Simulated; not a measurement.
## Single-point calculation, with input and output: Rh

- system: Rh (2 atoms in the cell)
- method: DFT PBE, scalar-relativistic, plane waves, PAW, PAW set soft_1, no spin polarisation

The structure derives from a Materials Project entry. Figures and captions count atoms from 1; the log counts them from 0 in places.

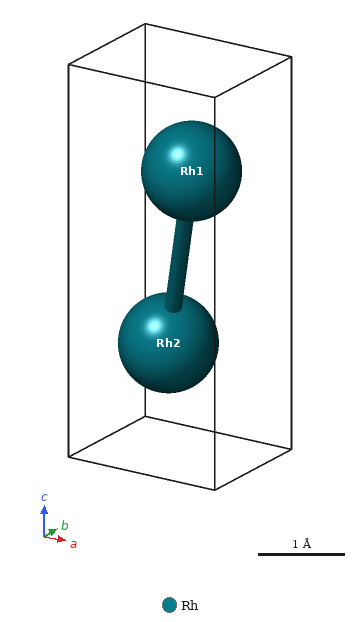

Figure 1. The structure as given in the input (ball-and-stick view of the cell of the calculation, seen slightly off an axis; atoms are numbered from 1 in the order of the input). Near neighbours in the crystal (not all of them lie inside the picture): Rh has 12 Rh at 2.64 to 2.79 Å.

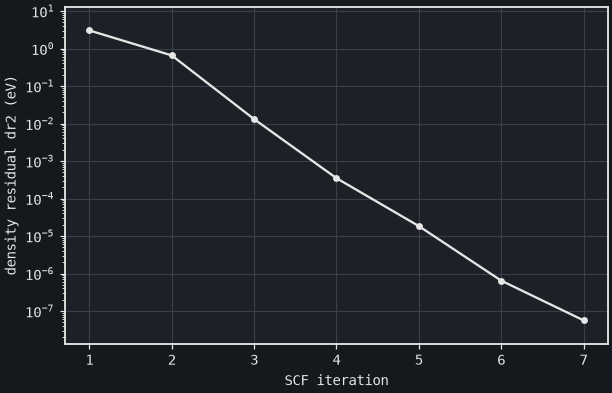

Figure 2. Convergence of the self-consistent field: density residual dr2 against the SCF iteration. The residual falls at every step.

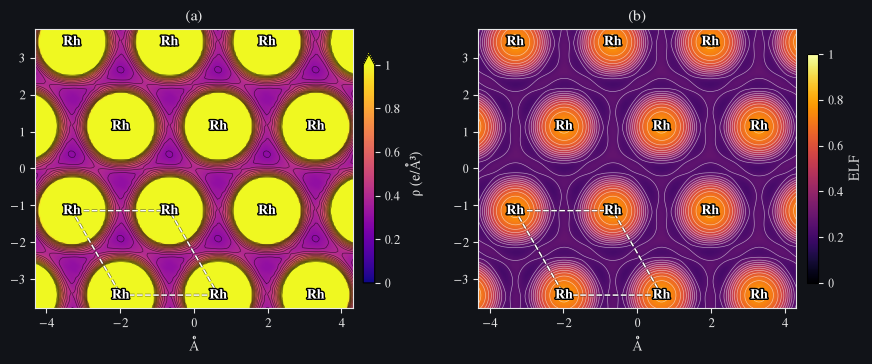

Figure 3. (a) valence charge density (pseudo); (b) electron localisation function on the (001) plane of the conventional cell. Atoms in the plane: Rh. Rh–Rh (2.64 Å): the density is about 0.4 e/Å³ at the midpoint; the ELF is about 0.25 at the midpoint (no shared electron pair). Away from the nuclei the density in this plane falls to 0.29 e/Å³ at its lowest. The strong features right at Rh lie inside the PAW spheres (semicore, d or f shells) and say nothing about bonding. In a PAW calculation such maps are meaningful between the atoms, not at the nuclei.

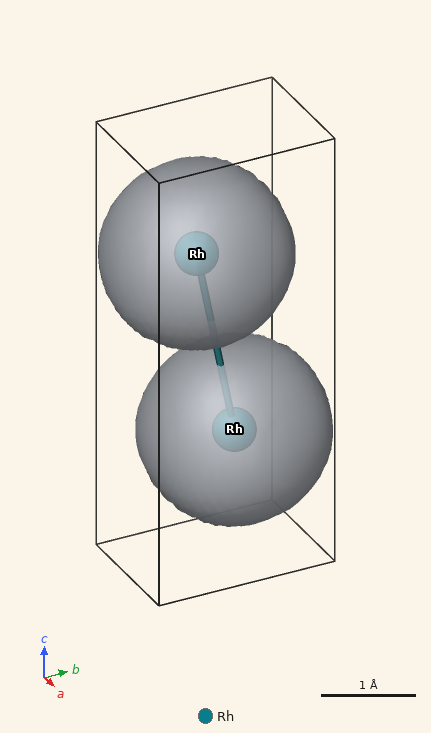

Figure 4. Isosurface of the valence charge density (pseudo) at 0.6 e/Å³ (grey), seen slightly off an axis. Sticks mark near contacts. The outline is the cell set on symmetry axes. At this value the density breaks into separate islands; it holds about 80 % of the electrons treated as valence (semicore included). It is pinched off along the Rh–Rh (2.64 Å) and Rh–Rh (2.79 Å) contacts. On the grid the lowest density along these lines, outside the cores, is 0.4 e/Å³ (Rh–Rh, 2.64 Å) and 0.32 e/Å³ (Rh–Rh, 2.79 Å).

These pictures come from the run below.

Input file
```yaml
crystal:
  lattice:
    - [2.6431, 0.0, 0.0]
    - [-1.32155, 2.2889917447, 0.0]
    - [0.0, 0.0, 4.6658]
  atoms:
    - { symbol: Rh, position: [0.6666666667, 0.3333333333, 0.75] }
    - { symbol: Rh, position: [0.3333333333, 0.6666666667, 0.25] }
basis:
  ecutwfc: 420
kpoints:
  mp_grid: { grid: [18, 18, 10] }
hamiltonian:
  xc: pbe
  pseudopotentials: { kind: paw, paw: { folder: soft_1 } }
scf:
  occupations: { method: gaussian, width: 0.15 }
output:
  forces: true
  stress: true
  eigenvalues: true
  write_density: true
  write_potential: true
  elf: true
  volumetric_format: npy
```

Launch command:
```bash
dft run input.yaml --threads 1 --pin off --max-ram 2048MiB --backend cpu --events-out ev --progress --plain --runs-dir out
```

The program's output
```
Engine: dft, x86_64-unknown-linux-gnu
Pseudopotentials: kind: paw
Pseudopotential: Rh, paw, valence charge 17, recommended cutoff 420 eV (normal), [file]
Functional definition: PBE
  parameter kappa = 0.804
  parameter beta = 0.06672455060314922
  exchange = pbe_x(kappa = kappa, mu = beta*pi^2/3)
  correlation = pbe_c(beta = beta)
Crystal: 2 atoms, lattice volume = 28.228 Å³
Basis set: ecut = 420 eV, 549 PW (Γ), exchange–correlation on 36×36×64 points (8 copies of the dense FFT grid, shifted against one another)
Bands: 21, of which v1, the nominal top of the filled ones, is band 17 counted from 1 (16 counted from 0)
Symmetry: 24 space group operations
Space group: P63/mmc (ITA 194), of the structure as read, at distance tolerance 3.0e-5 Å
k-points: 222 of 3240
Non-local potential: Rh, projectors of the file, l = 0: 3, l = 1: 2, l = 2: 2, l = 3: 1
PAW form: soft (Blöchl's): semilocal exchange-correlation on the pseudo side does not see the compensation charge
PAW one-centre angular grid: Rh, 590 points (default); XC on 64 Gauss nodes
Initial density: superposition of atomic densities (chi_scale 0.1, normalization cell)
Initial wavefunctions: pseudopotential atomic-orbital guess
Functional: x = pbe(κ = 0.804, μ = 0.2195149727645171), c = pbe(β = 0.06672455060314922)
SCF iter   1: F=—  HF=-12806.594599 eV  |F-HF|=—  |Δ(HF+E_count)|=         —  Δρ=1.05e-1  dr2=3.04e0  ethr=3.10e-3  ⟨swp⟩=4.4  Hψ=17443  notcnv=0
preconditioner: auto → Kerker (q_TF=auto, 2.814 Å⁻¹)  [metal: Δε(μ)=0.001 eV  Ē_g=7.354 eV  σ=0.150 eV  W_gap=0.00  n_scr=10 (ndim 8)  ℏωp=29.7 eV  f_vac=0.000  D(μ)=3.04/eV (n_scr^D=36)]
SCF iter   2: F=—  HF=-12805.865964 eV  |F-HF|=—  |Δ(HF+E_count)|=   7.29e-1  Δρ=4.96e-2  dr2=6.56e-1  ethr=3.10e-3  ⟨swp⟩=2.4  Hψ=9310  notcnv=0  defer=16
SCF iter   3: F=—  HF=-12805.693959 eV  |F-HF|=—  |Δ(HF+E_count)|=   1.72e-1  Δρ=9.65e-3  dr2=1.31e-2  ethr=1.93e-3  ⟨swp⟩=2.0  Hψ=7389  notcnv=0  defer=16
SCF iter   4: F=—  HF=-12805.694669 eV  |F-HF|=—  |Δ(HF+E_count)|=   7.10e-4  Δρ=1.22e-3  dr2=3.49e-4  ethr=3.85e-5  ⟨swp⟩=1.9  Hψ=7637  notcnv=0  defer=15
SCF iter   5: F=—  HF=-12805.694715 eV  |F-HF|=—  |Δ(HF+E_count)|=   4.63e-5  Δρ=3.22e-4  dr2=1.84e-5  ethr=1.03e-6  ⟨swp⟩=2.4  Hψ=7495  notcnv=0  defer=15
SCF iter   6: F=—  HF=-12805.694706 eV  |F-HF|=—  |Δ(HF+E_count)|=   9.62e-6  Δρ=5.83e-5  dr2=6.46e-7  ethr=5.42e-8  ⟨swp⟩=2.9  Hψ=8857  notcnv=0  defer=15
SCF iter   7: F=-12805.694706 eV  HF=-12805.694706 eV  |F-HF|=3.02e-8  |Δ(HF+E_count)|=   1.02e-7  Δρ=1.61e-5  dr2=5.64e-8  ethr=2.94e-10  ⟨swp⟩=8.4  Hψ=30620  notcnv=0
SCF 1 converged in 7 iterations: F = -12805.694706 eV  dr2 = 5.64e-8
  greatest PAW one-centre occupation: 1.000 electrons in one spin orbital (limit 2), on the Rh atom at site 1 (counted from 0), in its partial waves of l = 0
SCF converged after 7 iterations
Free energy (F): -12805.694706 eV
Harris-Foulkes:  -12805.694706 eV  (|F-HF|=3.02e-8)
Internal energy: -12805.657257 eV  (E = F + TS)
E sigma→0 (E₀):  -12805.675981 eV
Entropy (-TS):   -0.037449 eV (-18.725 meV/atom)
Fermi energy:    21.690902 eV
--- Per-component energies (eV) ---
  E_band       = -191.040912
  E_kinetic    = 1073.822250
  E_local      = -3016.902743  (includes V_loc(G=0)·N_el)
  E_nonlocal   = 596.669490
  E_hartree    = 1119.601253
  E_xc         = -403.270282
  E_vxc        = -506.033396  (∫ρ·V_xc dr)
  E_paw        = -7206.625880  (= ΣΔE_a)
  E_vpaw       = -577.787119  (= ΣTr[D̂ρ^β])
  E_aug_tail   = 0.000053  (compensation charges beyond the density's cutoff)
  E_ewald      = -4968.951398
  E_smearing   = -0.037449  (= −TS)
  E_closure    = -0.000000  (closes the sum)
  Σ components = -12805.694706   (vs F -12805.694706, Δ=0.00e0)
--- Forces (eV/Å), atoms counted from 1 ---
  atom   1  Rh    -0.00000000    -0.00000000     0.00000000
  atom   2  Rh    -0.00000000     0.00000000     0.00000000
  max |Σ_I F_I| component: 9.25e-18 eV/Å
--- Stress (GPa, compression-positive) ---
        9.673002       0.000000       0.000000
        0.000000       9.673002       0.000000
        0.000000       0.000000     -13.800792
  P = ⅓ Tr σ = 1.8484 GPa (18.484 kbar)
--- Band table (eV; the first three rows and the last of 222) ---
  k-point 0: bands = ["-57.1127", "-57.0422", "-25.1547", "-24.6526", "-24.6526", "-24.6149", "-24.5943", "-24.5943", "13.9147", "15.7102", "18.1362", "18.8284", "18.8284", "19.1824", "19.1824", "20.4978", "20.4978", "21.7164", "21.9429", "21.9429", "28.8877"]
  k-point 1: bands = ["-57.1109", "-57.0439", "-25.1418", "-24.6512", "-24.6512", "-24.6285", "-24.5958", "-24.5958", "14.0006", "15.7222", "18.1163", "18.8178", "18.8178", "19.1593", "19.1593", "20.5550", "20.5550", "21.3822", "21.9264", "21.9264", "29.3366"]
  k-point 2: bands = ["-57.1060", "-57.0490", "-25.1043", "-24.6677", "-24.6470", "-24.6470", "-24.5999", "-24.5999", "14.2493", "15.7488", "18.0680", "18.7965", "18.7965", "19.0966", "19.0966", "20.5888", "20.7111", "20.7111", "21.8723", "21.8723", "30.4748"]
  k-point 221: bands = ["-56.9722", "-56.9722", "-25.1414", "-25.1414", "-25.0865", "-25.0865", "-24.7266", "-24.7266", "17.2455", "17.2455", "17.6838", "17.6838", "18.6673", "18.6673", "19.8027", "19.8027", "21.9965", "21.9965", "29.5479", "29.5479", "31.4680"]
```

Key numbers

- outcome: converged
- space group (tolerance 0.01 Å): P6₃/mmc (194)
- electrons treated: 34
- free energy: −12805.6947 eV
- Fermi energy: 21.691 eV
- gap on the k-point mesh: none (metallic)
- pressure: 1.85 GPa
- largest force (length of the vector): under 0.001 eV/Å
- hardware: 1 thread of AMD EPYC (Zen 5), 64 GiB of memory available, shared host
- wall time: 2.8 s
- peak memory: 0.43 GiB
